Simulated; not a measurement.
# B2H2 (triplet): trial inputs and their diagnosis at distance B1–H3 = 2.611 Å

3 inputs are run for B2H2 (triplet) as typed; the log has to tell whether the result can be used and what must change.

Method: the settings change from run to run; program: unnamed code, Gaussian basis.

20 further runs of the same task are left out: 2 for a mislabelled method, 12 that didn't finish, 6 set aside as unsound or not needed.

## 1. What is computed

The geometry derives from a PBE0/def2-TZVP stationary point (not a proven minimum). One bond is set to the value named and the two fragments are kept rigid.

4 atoms, charge 0, spin multiplicity 3.

Atoms are counted from 1 here; the program's logs count them from 0.

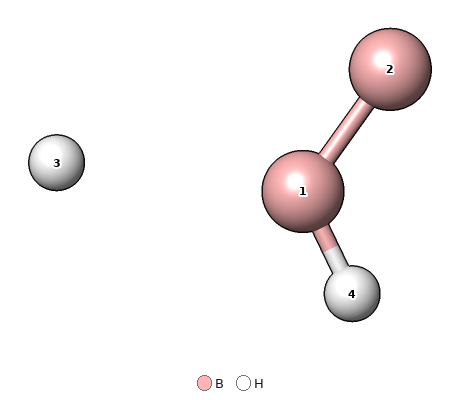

The structure; boron pink, hydrogen white; atoms are numbered from 1 in the order of the file.

## 2. Attempt 1

The input, in.yaml:

```yaml
crystal:
  periodic: [false, false, false]
  atoms:
    - {symbol: B, position_ang: [0.000000, -0.052792, 0.646490]}
    - {symbol: B, position_ang: [0.000000, -0.052792, -0.938592]}
    - {symbol: H, position_ang: [0.000000, 2.233131, 1.908186]}
    - {symbol: H, position_ang: [0.000000, -1.100660, 1.224852]}
basis:
  gaussian: {orbitals: 6-31G}
magnetization: {spin_polarized: false, initial_magnetization: 3}
hamiltonian: {xc: hf}
scf: {lower_state_search: light}
output: {orbitals: {seedname: orbitals}}
```

Started as:

```console
dft run in.yaml --threads 1 --pin off --events-out ev --progress --plain --max-ram 2393MiB
```

Output:

```text
Error: a molecule whose nuclei and cores have a total charge of 12 cannot have a net charge of 0 together with 3 unpaired electrons
```

Run time: 0.03 s. Hardware: 1 thread of Intel Xeon 6975P-C, shared host.

Diagnosis: The run was refused. The number of unpaired electrons doesn't fit the electron count. To mend it, make charge and initial_magnetization agree.

## 3. Attempt 2

The input, in.yaml:

```yaml
crystal:
  periodic: [false, false, false]
  atoms:
    - {symbol: B, position_ang: [0.000000, -0.099761, 1.221672]}
    - {symbol: B, position_ang: [0.000000, -0.099761, -1.773657]}
    - {symbol: H, position_ang: [0.000000, 4.219948, 3.605899]}
    - {symbol: H, position_ang: [0.000000, -2.079917, 2.314603]}
basis:
  gaussian: {orbitals: 6-31G}
magnetization: {spin_polarized: true, initial_magnetization: 2}
hamiltonian: {xc: hf}
output: {orbitals: {seedname: orbitals}}
```

The command is unchanged.

Output:

```text
Functional definition: HF
  name "HF"
  cite "Fock, Z. Phys. 61, 126 (1930) doi:10.1007/BF01340294"
  parent pbe
  exchange = exact_x
  correlation = 0
316 factors; integrals over basis functions are off by at most 2.4e-4 eV
mean field evaluation 1: about -1358.7340 eV, gradient 9.7e0 eV
mean field evaluation 2: about -1358.7351 eV, gradient 9.7e0 eV
mean field evaluation 4: about -1361.0487 eV, gradient 2.3e0 eV
mean field evaluation 8: about -1361.3579 eV, gradient 6.3e-1 eV
mean field evaluation 16: about -1361.9218 eV, gradient 1.1e-2 eV
mean field evaluation 32: about -1361.9012 eV, gradient 2.5e-1 eV
mean field evaluation 64: about -1361.8636 eV, gradient 4.7e-1 eV
mean field evaluation 96: about -1361.8858 eV, gradient 1.2e-1 eV
mean field evaluation 128: about -1361.4733 eV, gradient 2.9e0 eV
mean field evaluation 160: about -1359.8321 eV, gradient 7.2e0 eV
mean field evaluation 192: about -1361.7363 eV, gradient 8.5e-1 eV
mean field evaluation 224: about -1361.6431 eV, gradient 2.0e-1 eV
mean field evaluation 256: about -1360.5486 eV, gradient 4.0e-1 eV
mean field evaluation 288: about -1361.0244 eV, gradient 8.2e-1 eV
mean field evaluation 320: about -1360.6713 eV, gradient 4.1e-1 eV
mean field evaluation 352: about -1360.9245 eV, gradient 3.4e0 eV
mean field evaluation 384: about -1360.9043 eV, gradient 7.6e-1 eV
mean field evaluation 416: about -1361.6688 eV, gradient 1.6e-2 eV
mean field evaluation 448: about -1361.8900 eV, gradient 8.1e-2 eV
mean field evaluation 480: about -1361.8483 eV, gradient 4.6e-1 eV
mean field evaluation 512: about -1354.1926 eV, gradient 6.1e0 eV
mean field evaluation 544: about -1359.0224 eV, gradient 9.1e0 eV
mean field evaluation 576: about -1360.5030 eV, gradient 2.4e0 eV
mean field evaluation 608: about -1360.9800 eV, gradient 1.4e0 eV
mean field evaluation 640: about -1361.5646 eV, gradient 4.4e-1 eV
mean field evaluation 672: about -1361.3518 eV, gradient 1.0e-3 eV
mean field evaluation 704: about -1354.2929 eV, gradient 1.0e1 eV
mean field evaluation 736: about -1361.8717 eV, gradient 6.6e-2 eV
mean field -1361.96879805 eV, -50.0514301527 hartree, gradient 2.2e-6 eV, S^2 2.766108; 15 other end points of the search recorded, 0 dependent functions left out
reference -1361.96879805 eV, -50.0514301527 hartree; 7, 5 occupied and 15, 17 virtual orbitals, 316 factors
Total energy: -1361.96879805 eV, -50.0514301527 hartree
```

Run time: 0.78 s. Hardware: 1 thread of Intel Xeon 6975P-C, shared host.

**Diagnosis.** The run converged, which proves nothing about the input. The coordinates are scaled by the bohr-ångström factor. The shortest distance is 2.26 Å, against 1.20 Å in the geometry of step 1. Its energy belongs to another geometry. Cure: restore the coordinates in ångström.

## 4. Attempt 3

The input, in.yaml:

```yaml
crystal:
  periodic: [false, false, false]
  atoms:
    - {symbol: B, position_ang: [0.000000, -0.052792, 0.646490]}
    - {symbol: B, position_ang: [0.000000, -0.052792, -0.938592]}
    - {symbol: H, position_ang: [0.000000, 2.233131, 1.908186]}
    - {symbol: H, position_ang: [0.000000, -1.100660, 1.224852]}
basis:
  gaussian: {orbitals: 6-31G}
magnetization: {spin_polarized: false, initial_magnetization: 2}
hamiltonian: {xc: {name: PBE0}}
correlation: {method: fic_mrcisd_q, electrons: valence}
```

The command is unchanged.

Output:

```text
Error: this correlation method needs an active space: name one as the reference
```

It took 0.03 s on 1 thread of Intel Xeon 6975P-C, shared host.

Diagnosis: The run was refused. This method needs an active space and has none. To mend it, add an active_space block.

## 5. Summary

```
attempt                 level      ended                                                            cause    time
      1              HF/6-31G    refused  the number of unpaired electrons doesn't fit the electron count  0.03 s
      2              HF/6-31G  converged           the coordinates are scaled by the bohr-ångström factor  0.78 s
      3  'fic_mrcisd_q'/6-31G    refused                   this method needs an active space and has none  0.03 s
```

2 refused, 1 converged. The input that converges on a wrong geometry or spin is the dangerous one: no error points at it, so geometry and ⟨S²⟩ have to be checked.
